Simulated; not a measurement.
## NiO (Fm-3m): cost and accuracy of phonon frequencies

Which level is worth its cost for the vibrations of NiO (Fm-3m)?

Calculated with an electronic-structure code; DFT PBEsol, scalar-relativistic, plane waves, PAW; PAW set soft_1, in the first sound run; inputs show where later runs differ.

## 1. The structure

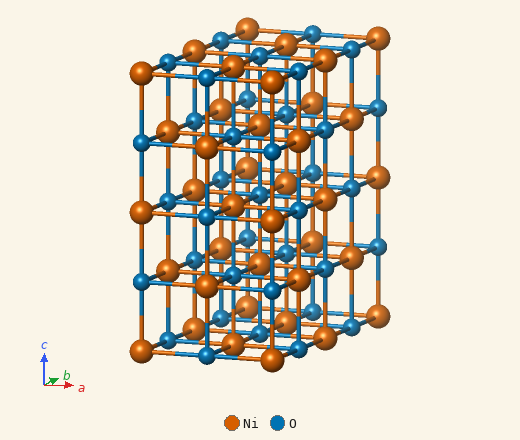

The starting structure, seen slightly off an axis (nickel orange, oxygen blue). 1×2×2 cells are drawn. This picture shows the conventional cell, with its axes. Some periodic images of atoms are drawn too.

## 2. A magnetic order at the starting cell, 2 atoms

Phonons depend on the magnetic state, so simple orders are compared first, at the starting cell. This run starts ferromagnetic.

input.yaml reads:

```yaml
crystal:
  lattice:
    - [0.0, 2.0859016414, 2.0859016414]
    - [2.0859016414, 0.0, 2.0859016414]
    - [2.0859016414, 2.0859016414, 0.0]
  atoms:
    - { symbol: Ni, position: [0.0, 0.0, 0.0], spin: 2.0 }
    - { symbol: O, position: [0.5, 0.5, 0.5], spin: 1.0 }
kpoints:
  mp_grid: { grid: [12, 12, 12] }
hamiltonian:
  xc: pbesol
  pseudopotentials: { kind: paw, paw: { folder: soft_1 }, xc_functional: pbe }
scf:
  occupations: { method: gaussian, width: 0.05 }
  max_iter: 100
output:
  forces: true
  stress: true
  eigenvalues: true
  populations: true
magnetization:
  spin_polarized: true
```

The run is started by

```bash
$ dft run input.yaml --threads 4 --pin off --max-ram 16384MiB --backend cpu --events-out ev --progress --plain --runs-dir out
```

Numbers of over 12 decimals in the logs are rounded to 6 here.

Output:

```text
Engine: dft, aarch64-unknown-linux-gnu
Pseudopotentials: kind: paw
Pseudopotential: Ni, paw, valence charge 18, recommended cutoff 420 eV (normal), soft_1/Ni.paw
Pseudopotential: O, paw, valence charge 6, recommended cutoff 420 eV (normal), soft_1/O.paw
Functional definition: PBEsol
  exchange = pbesol_x
  correlation = pbesol_c
[...]
k-point 2 ↑: bands = [... 8 lower, 11.8153, 11.8153, 12.1222, 12.8403, 12.8403, 17.1769, 28.0451, 31.6968, ... 2 higher]
  k-point 71 ↓: bands = [... 8 lower, 13.2201, 13.2201, 13.6135, 14.2498, 15.0007, 23.0431, 24.9888, 24.9888, ... 2 higher]
--- Löwdin populations: 2 sites ---
  site symbol       q [e]    m [muB]
     0     Ni     17.0004     1.2177
     1      O      6.8803     0.3248
  spilling = 0.004975 (of n_electrons = 24.000000)
[key lines of the parts left out:]
SCF converged after 27 iterations
Magnetization: 1.5419 μB (12.7709 up, 11.2291 down)
Free energy (F): -6364.268424 eV
Fermi energy:    14.232577 eV
P = ⅓ Tr σ = -6.2930 GPa (-62.930 kbar)
```

Run time: 3.8 s. Hardware: 4 threads of Arm Neoverse V1, shared host; peak memory 0.3 GiB.

Numbers from this step:

| Property | Result |
| --- | --- |
| magnetization | 1.542 μB |
| absolute magnetization | 1.547 μB |
| site moments | 1.248, 0.2451 μB |
| pressure | -6.293 GPa |
| volume per atom | 9.076 Å³ |
| gap on the k-mesh | 0 eV |

The cell carries a net spin moment of 1.54 μB and an absolute one of 1.55 μB.

## 3. A magnetic order at the starting cell, 4 atoms

Phonons depend on the magnetic state, so simple orders are compared first, at the starting cell. This run starts antiferromagnetic, q = (0.5, 0.5, 0.5).

System of this step: NiO (Fm-3m). The structure is cubic, space group Fm-3m (No. 225). The conventional cell has a = 4.172 Å, b = 4.172 Å, c = 4.172 Å, α = 90.00°, β = 90.00°, γ = 90.00°. Nearest to Ni lie 6 O at 2.09 Å. Nearest to O lie 6 Ni at 2.09 Å. Farther neighbours and most contacts between anions are not listed.

input.yaml, the sections that differ from step 2:

```yaml
crystal:
  lattice:
    - [2.0859016414, 0.0, -2.0859016414]
    - [2.0859016414, -2.0859016414, 0.0]
    - [-2.0859016414, -2.0859016414, -4.1718032828]
  atoms:
    - { symbol: Ni, position: [0.0, 0.5, 0.5], spin: -2.0 }
    - { symbol: Ni, position: [0.0, 0.0, 0.0], spin: 2.0 }
    - { symbol: O, position: [0.5, 0.25, 0.75], spin: -1.0 }
    - { symbol: O, position: [0.5, 0.75, 0.25], spin: 1.0 }
# kpoints, hamiltonian, scf, output, magnetization: as in step 2
```

Output:

```text
[...]
Crystal: 4 atoms, lattice volume = 36.303 Å³
Basis set: ecut = 420 eV, 683 PW (Γ), exchange–correlation on 40×40×72 points (8 copies of the dense FFT grid, shifted against one another)
Bands: 33, of which v1, the nominal top of the filled ones, is band 24 counted from 1 (23 counted from 0)
Symmetry: 6 space group operations
[...]
k-point 188 ↓: bands = [... 20 lower, 13.1449, 13.3120, 13.5205, 13.5842, 15.0966, 15.2453, 22.9708, 23.1110, ... 5 higher]
--- Löwdin populations: 4 sites ---
  site symbol       q [e]    m [muB]
     0     Ni     16.9987    -1.2726
     1     Ni     16.9987     1.2726
     2      O      6.8826    -0.0000
     3      O      6.8826     0.0000
  spilling = 0.004943 (of n_electrons = 48.000000)
[key lines of the parts left out:]
SCF converged after 12 iterations
Magnetization: 0.0000 μB (24.0000 up, 24.0000 down)
Free energy (F): -12729.056132 eV
Fermi energy:    14.100625 eV
P = ⅓ Tr σ = -7.5567 GPa (-75.567 kbar)
```

The job ended after 12 s (4 threads; peak memory 0.55 GiB).

At this level the gap is 0.75 eV on the k-mesh of the self-consistent run, which can miss the band edges. The cell carries a net spin moment of 0.00 μB and an absolute one of 2.90 μB, so the moments cancel.

## 4. A magnetic order at the starting cell, 4 atoms (run 2)

Phonons depend on the magnetic state, so simple orders are compared first, at the starting cell. This run starts antiferromagnetic, q = (0.5, 0.5, 0).

input.yaml, the sections that differ from step 3:

```yaml
crystal:
  lattice:
    - [2.0859016414, -2.0859016414, 0.0]
    - [-2.0859016414, -2.0859016414, 0.0]
    - [0.0, 0.0, -4.1718032828]
  atoms:
    - { symbol: Ni, position: [0.5, 0.5, 0.5], spin: -2.0 }
    - { symbol: Ni, position: [0.0, 0.0, 0.0], spin: 2.0 }
    - { symbol: O, position: [0.5, 0.5, 0.0], spin: -1.0 }
    - { symbol: O, position: [0.0, 0.0, 0.5], spin: 1.0 }
kpoints:
  mp_grid: { grid: [10, 10, 8] }
# hamiltonian, scf, output, magnetization: as in step 3
```

Output:

```text
[...]
Crystal: 4 atoms, lattice volume = 36.303 Å³
Basis set: ecut = 420 eV, 681 PW (Γ), exchange–correlation on 40×40×60 points (8 copies of the dense FFT grid, shifted against one another)
Bands: 33, of which v1, the nominal top of the filled ones, is band 24 counted from 1 (23 counted from 0)
Symmetry: 16 space group operations
[...]
k-point 104 ↓: bands = [... 20 lower, 13.1830, 13.1830, 13.4478, 13.6012, 14.0971, 14.8318, 22.6480, 22.9327, ... 5 higher]
--- Löwdin populations: 4 sites ---
  site symbol       q [e]    m [muB]
     0     Ni     17.0317    -0.9732
     1     Ni     17.0317     0.9732
     2      O      6.8518     0.0807
     3      O      6.8518    -0.0807
  spilling = 0.004855 (of n_electrons = 48.000000)
[key lines of the parts left out:]
SCF converged after 2 iterations
Magnetization: 0.0000 μB (24.0000 up, 24.0000 down)
Free energy (F): -12728.475905 eV
Fermi energy:    14.199848 eV
P = ⅓ Tr σ = -8.0624 GPa (-80.624 kbar)
```

Wall time 34 s (4 threads); peak memory 0.99 GiB; 2.1 min of CPU time.

The cell carries a net spin moment of 0.00 μB and an absolute one of 2.21 μB, so the moments cancel.

## 5. Side by side

Times are for 4 threads of Arm Neoverse V1, shared host. The runs compared:

| no. | k-mesh | magnetization (μB) | absolute magnetization (μB) | pressure (GPa) | gap on the k-mesh (eV) | time | memory (GiB) |
| --- | --- | --- | --- | --- | --- | --- | --- |
| 1 | 12×12×12 | 1.542 | 1.547 | -6.293 | 0 | 3.8 s | 0.30 |
| 2 | 12×12×12 | 0 | 2.903 | -7.557 | 0.7464 | 12 s | 0.55 |
| 3 | 10×10×8 | 8.47e-6 | 2.208 | -8.062 | 0 | 34 s | 0.99 |

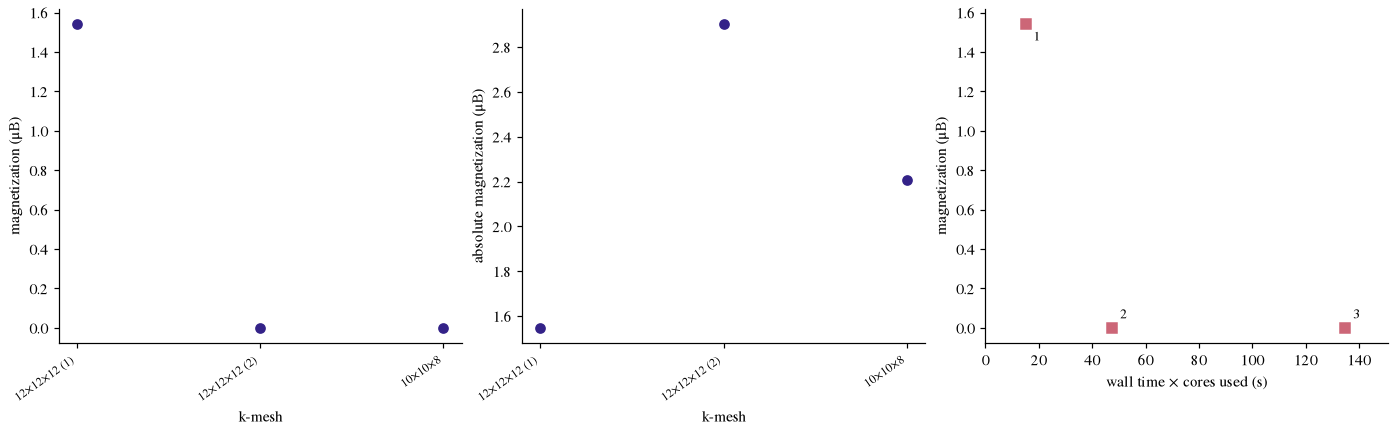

The series as plots; the last panel sets the first result against cost, with the runs numbered as in the table.

## 6. The orders compared

An antiferromagnetic start is carried into the relaxation if it ends more than 3 meV per atom below the ferromagnetic start.

Numbers from this step:

```yaml
start_carried_on: antiferromagnetic, q = (0.5, 0.5, 0.5)
```

Orders, by row:

```csv
starting order,atoms,energy from the first start (meV/atom),largest moment (μB),gap on mesh (eV),net moment of the cell (μB),order kept
ferromagnetic,2,0,1.25,0,1.54,yes
"antiferromagnetic, q = (0.5, 0.5, 0.5)",4,-130.2,1.31,0.75,0,yes
"antiferromagnetic, q = (0.5, 0.5, 0)",4,15.4,0.98,0,0,yes
```

The start carried on is the antiferromagnetic, q = (0.5, 0.5, 0.5) one.

## 7. Bringing the structure to rest

Harmonic phonons are second derivatives at a point where the forces vanish, and they are wanted at zero stress, so atoms and cell are relaxed first.

input.yaml reads:

```yaml
crystal:
  lattice:
    - [2.0859016414, 0.0, -2.0859016414]
    - [2.0859016414, -2.0859016414, 0.0]
    - [-2.0859016414, -2.0859016414, -4.1718032828]
  atoms:
    - { symbol: Ni, position: [0.0, 0.5, 0.5], spin: -1.44 }
    - { symbol: Ni, position: [0.0, 0.0, 0.0], spin: 1.44 }
    - { symbol: O, position: [0.5, 0.25, 0.75] }
    - { symbol: O, position: [0.5, 0.75, 0.25] }
kpoints:
  mp_grid: { grid: [12, 12, 12] }
hamiltonian:
  xc: pbesol
  pseudopotentials: { kind: paw, paw: { folder: soft_1 }, xc_functional: pbe }
scf:
  occupations: { method: gaussian, width: 0.02 }
output:
  forces: true
  stress: true
  eigenvalues: true
  populations: true
  write_density: true
  write_potential: true
  elf: true
  volumetric_format: npy
magnetization:
  spin_polarized: true
relax:
  adjacent_minimum: "off"
  f_tol: 0.005
  max_steps: 80
  cell: { stress_tol: 0.05 }
```

Output:

```text
[...]
Crystal: 4 atoms, lattice volume = 36.303 Å³
Basis set: ecut = 420 eV, 683 PW (Γ), exchange–correlation on 40×40×72 points (8 copies of the dense FFT grid, shifted against one another)
Bands: 31, of which v1, the nominal top of the filled ones, is band 24 counted from 1 (23 counted from 0)
Symmetry: 12 space group operations
[...]
k-points: 189 of 1728
[...]
Starting moments: Σ|m| = 2.88 μB on 2 of 4 sites
[...]
SCF iter   1: F=—  HF=-12727.306033 eV  |F-HF|=—  |Δ(HF+E_count)|=         —  Δρ=1.21e-1 (↑1.21e-1 ↓1.21e-1)  dr2=1.42e1  dr2_m=2.85e-1  M=0.000 μB ∫|m|=2.401 μB  β_m=0.30  ethr=3.10e-3  ⟨swp⟩=4.9  Hψ=20911  notcnv=0
[...]
SCF iter  11: F=-12729.056132 eV  HF=-12729.056132 eV  |F-HF|=1.64e-9  |Δ(HF+E_count)|=  6.28e-10  Δρ=2.18e-6 (↑2.18e-6 ↓2.18e-6)  dr2=2.17e-9  dr2_m=1.01e-9  M=0.000 μB ∫|m|=2.908 μB  ethr=7.66e-11  ⟨swp⟩=11.1  Hψ=39593  notcnv=0
SCF 1 converged in 11 iterations: F = -12729.056132 eV  dr2 = 2.17e-9
[...]
relax step   1: F+E_penalty+E_count = -12729.05613178 eV  Δ(F+E_penalty+E_count) = +0.000e0 eV  max|allowed force component| = 4.891e-29 eV/Å  Δτ_max = 0.0000 Å  P = -7.556 GPa  Ω = 36.303 Å³  (11 SCF iters, dr2 threshold 1.00e-7 eV, accepted)
Crystal: 4 atoms, lattice volume = 35.644 Å³
Basis set: ecut = 420 eV, 681 PW (Γ), exchange–correlation on 40×40×72 points (8 copies of the dense FFT grid, shifted against one another)
[...]
SCF iter   9: F=-12729.082383 eV  HF=-12729.082383 eV  |F-HF|=4.98e-10  |Δ(HF+E_count)|=  8.37e-11  Δρ=1.17e-6 (↑1.17e-6 ↓1.17e-6)  dr2=6.95e-10  dr2_m=2.59e-10  M=0.000 μB ∫|m|=2.886 μB  ethr=1.00e-12  ⟨swp⟩=4.9  Hψ=30807  notcnv=0
SCF 2 converged in 9 iterations: F = -12729.082383 eV  dr2 = 6.95e-10
relax step   2: F+E_penalty+E_count = -12729.08238264 eV  Δ(F+E_penalty+E_count) = -2.625e-2 eV  max|allowed force component| = 2.363e-28 eV/Å  Δτ_max = 0.0000 Å  P = -3.900 GPa  Ω = 35.644 Å³  energy of the carried Pulay correction = +2.104e-3 eV  (9 SCF iters, dr2 threshold 4.00e-7 eV, accepted)
Crystal: 4 atoms, lattice volume = 34.963 Å³
Basis set: ecut = 420 eV, 675 PW (Γ), exchange–correlation on 40×40×72 points (8 copies of the dense FFT grid, shifted against one another)
[...]
SCF iter   9: F=-12729.092682 eV  HF=-12729.092682 eV  |F-HF|=9.68e-10  |Δ(HF+E_count)|=   2.13e-9  Δρ=1.62e-6 (↑1.62e-6 ↓1.62e-6)  dr2=1.29e-9  dr2_m=5.11e-10  M=0.000 μB ∫|m|=2.862 μB  ethr=1.00e-12  ⟨swp⟩=5.0  Hψ=31243  notcnv=0
SCF 3 converged in 9 iterations: F = -12729.092682 eV  dr2 = 1.29e-9
relax step   3: F+E_penalty+E_count = -12729.09268218 eV  Δ(F+E_penalty+E_count) = -1.030e-2 eV  max|allowed force component| = 1.277e-29 eV/Å  Δτ_max = 0.0000 Å  P = +0.274 GPa  Ω = 34.963 Å³  energy of the carried Pulay correction = +4.316e-3 eV  (9 SCF iters, dr2 threshold 4.00e-7 eV, accepted)
[...]
relax step   4: F+E_penalty+E_count = -12729.09258172 eV  Δ(F+E_penalty+E_count) = +1.005e-4 eV  max|allowed force component| = 3.194e-30 eV/Å  Δτ_max = 0.0000 Å  P = -0.007 GPa  Ω = 35.006 Å³  energy of the carried Pulay correction = +4.175e-3 eV  (7 SCF iters, dr2 threshold 2.32e-7 eV, accepted)
[...]
relax step   5: F+E_penalty+E_count = -12729.08905167 eV  Δ(F+E_penalty+E_count) = +3.530e-3 eV  max|allowed force component| = 6.388e-30 eV/Å  Δτ_max = 0.0000 Å  P = -0.153 GPa  Ω = 35.006 Å³  stress off target by 1.57e-1 GPa  SCF on the basis re-selected at this cell (its energy is not comparable with the rows above)  (10 SCF iters)
[...]
relax step   6: F+E_penalty+E_count = -12729.08913891 eV  Δ(F+E_penalty+E_count) = -8.724e-5 eV  max|allowed force component| = 1.278e-29 eV/Å  Δτ_max = 0.0000 Å  P = -0.002 GPa  Ω = 34.983 Å³  energy of the carried Pulay correction = +7.585e-5 eV  (7 SCF iters, dr2 threshold 6.19e-8 eV, accepted)
[...]
SCF iter   7: F=-12729.089067 eV  HF=-12729.089067 eV  |F-HF|=1.27e-11  |Δ(HF+E_count)|=  7.28e-12  Δρ=1.63e-7 (↑1.63e-7 ↓1.63e-7)  dr2=1.66e-11  dr2_m=3.10e-12  M=0.000 μB ∫|m|=2.863 μB  ethr=1.00e-12  ⟨swp⟩=4.3  Hψ=25590  notcnv=0
SCF 7 converged in 7 iterations: F = -12729.089067 eV  dr2 = 1.66e-11
relax step   7: F+E_penalty+E_count = -12729.08906659 eV  Δ(F+E_penalty+E_count) = +7.232e-5 eV  max|allowed force component| = 1.274e-29 eV/Å  Δτ_max = 0.0000 Å  P = -0.004 GPa  Ω = 34.983 Å³  stress off target by 6.56e-3 GPa  SCF on the basis re-selected at this cell (its energy is not comparable with the rows above)  (7 SCF iters)
[...]
SCF converged after 7 iterations
Magnetization: 0.0000 μB (24.0000 up, 24.0000 down)
Absolute magnetization: 2.8583 μB (∫|ρ↑−ρ↓|, with the PAW one-centre terms)
[...]
Per-site moments (μB) at R_I (Å): [(-1.289733, 0.849896), (1.289733, 0.849896), (4.0518261132887715e-17, 0.849896), (-5.60467721435226e-17, 0.849896)]
Free energy (F): -12729.089067 eV
[...]
Internal energy: -12729.089067 eV  (E = F + TS)
E sigma→0 (E₀):  -12729.089067 eV
Fermi energy:    14.902377 eV
[...]
--- Stress (GPa, compression-positive) ---
       -0.003743      -0.001411      -0.001411
       -0.001411      -0.003743      -0.001411
       -0.001411      -0.001411      -0.003743
  P = ⅓ Tr σ = -0.0037 GPa (-0.037 kbar)
--- Band table (eV; the first three rows and the last of 378) ---
  k-point 0 ↑: bands = [... 20 lower, 12.8932, 13.9000, 13.9000, 14.2353, 16.5396, 16.5396, 16.7575, 20.4690, ... 3 higher]
  k-point 1 ↑: bands = [... 20 lower, 13.0461, 13.8912, 13.8912, 14.2103, 16.5079, 16.5079, 16.8946, 20.4764, ... 3 higher]
  k-point 2 ↑: bands = [... 20 lower, 13.3562, 13.8712, 13.8712, 14.1406, 16.4165, 16.4165, 17.2643, 20.4771, ... 3 higher]
  k-point 188 ↓: bands = [... 20 lower, 13.9648, 14.0447, 14.2932, 14.3521, 15.9018, 16.0610, 24.0402, 24.1473, ... 3 higher]
--- Relaxed structure (5 steps of the walk, 5 accepted, 2 SCFs on fresh bases) ---
  F+E_penalty+E_count = -12729.08906659 eV   max|allowed force component| = 1.274e-29 eV/Å   (the final SCF, on the basis selected at the relaxed cell)
  cell:  # Å, volume = 34.9829 Å³
    - [2.067307, 2.6020852139652106e-18, -2.067307]
    - [2.067307, -2.067307, 2.6020852139652106e-18]
    - [-2.039403, -2.039403, -4.106710]
  atoms:
    - { symbol: Ni, position: [1.1102230246251565e-16, 0.5, 0.500000] }
    - { symbol: Ni, position: [1.1102230246251565e-16, 0.0, -1.1102230246251565e-16] }
    - { symbol: O, position: [0.500000, 0.25, 0.750000] }
    - { symbol: O, position: [0.500000, 0.75, 0.250000] }
--- Löwdin populations: 4 sites ---
  site symbol       q [e]    m [muB]
     0     Ni     17.0040    -1.2473
     1     Ni     17.0040     1.2473
     2      O      6.8774     0.0000
     3      O      6.8774     0.0000
  spilling = 0.004941 (of n_electrons = 48.000000)
```

The job ended after 34 s (4 threads; peak memory 0.58 GiB; 2.2 min of CPU time).

Relaxation path:

| step | energy less that of the first step (eV) | largest force component (eV/Å) | pressure (GPa) | volume (Å³) |
| --- | --- | --- | --- | --- |
| 1 | 0.0000 | 0.0000 | -7.56 | 36.30 |
| 2 | -0.0263 | 0.0000 | -3.90 | 35.64 |
| 3 | -0.0366 | 0.0000 | 0.27 | 34.96 |
| 4 | -0.0364 | 0.0000 | -0.01 | 35.01 |
| 5* | -0.0329 | 0.0000 | -0.15 | 35.01 |
| 6 | -0.0330 | 0.0000 | 0.00 | 34.98 |
| 7* | -0.0329 | 0.0000 | 0.00 | 34.98 |

Relaxation steps marked * repeat the geometry before them on a plane-wave basis chosen anew for their cell, so energy and pressure can jump there.

The run keeps the 12 symmetry operations that it works with, so distortions that break them were not tested.

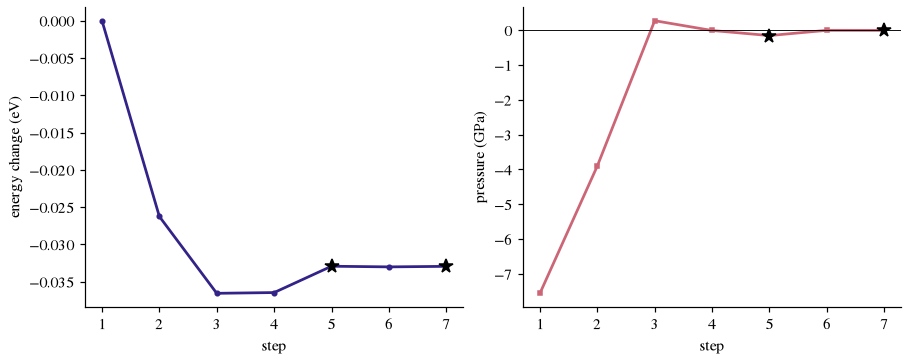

Energy and pressure along the relaxation. Stars mark steps on a basis chosen anew.

| cell as run | before | after | change |
| --- | --- | --- | --- |
| a (Å) | 2.950 | 2.924 | -0.9 % |
| b (Å) | 2.950 | 2.924 | -0.9 % |
| c (Å) | 5.109 | 5.018 | -1.8 % |
| β (°) | 73.22 | 73.06 | -0.2 % |
| volume (Å³/atom) | 9.08 | 8.75 | -3.6 % |

Final coordinates:

```xyz
4
Lattice="2.0673 0.0000 -2.0673 2.0673 -2.0673 0.0000 -2.0394 -2.0394 -4.1067" Properties=species:S:1:pos:R:3 pbc="T T T"
Ni    0.0140   -2.0534   -2.0534
Ni    0.0000    0.0000    0.0000
O     0.0209   -2.0464   -4.1137
O     2.0743   -2.0603   -2.0603
```

Numbers from this step:

- absolute magnetization: 2.858 μB
- site moments: -1.290, 1.290, 4.05e-17, -5.60e-17 μB
- pressure: -0.003743 GPa
- gap on the k-mesh: 0.7534 eV
- volume per atom: 8.746 Å³
- gap by spin: 0.7534, 0.7534 eV
- direct gap on mesh: 0.9397 eV

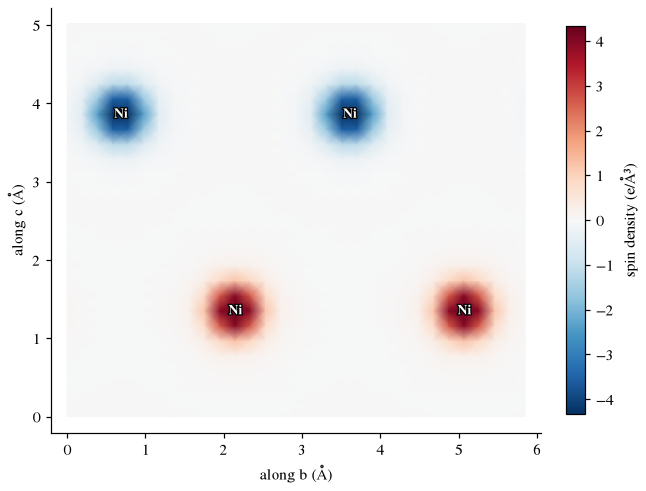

Spin density in the bc plane at fractional x = 0.000, with atoms of Ni within 0.2 Å of it. The map starts off the cell's origin, so that atoms lie inside it.

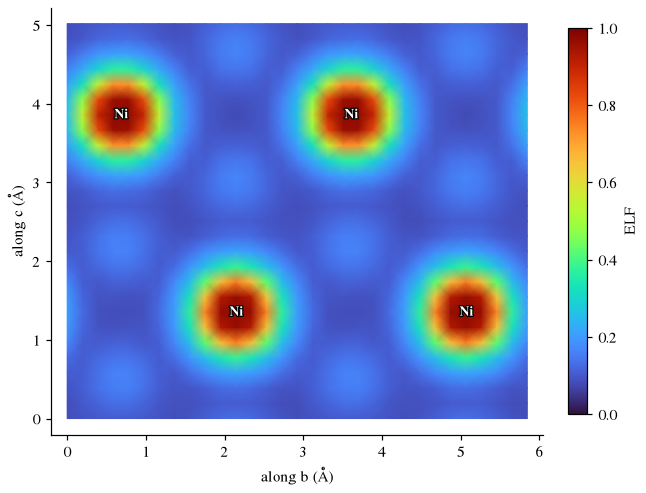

ELF in the bc plane at fractional x = 0.000, with atoms of Ni within 0.2 Å of it. It is the smooth field of the valence electrons, not physical close to the nuclei. The map starts off the cell's origin, so that atoms lie inside it.

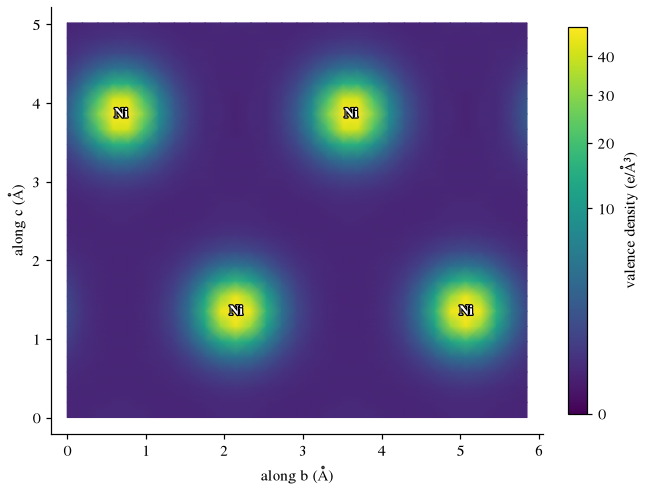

Valence density in the bc plane at fractional x = 0.000, with atoms of Ni within 0.2 Å of it. It is the smooth field of the valence electrons, not physical close to the nuclei. The map starts off the cell's origin, so that atoms lie inside it. The colour scale is stretched toward low values.

In this step the volume went from 9.08 to 8.75 Å³/atom.

(Continued in part 2 of 3.)

[Logs are printed without paths, hosts, clocks, repeated set-up lines and the standing remarks that a program may print on its own settings, such as how far it seeks lower states.]

[Hosts, paths, dates, database ids (printed as entryN), source tags and the programs' standing remarks are cut or masked in the printed files.]
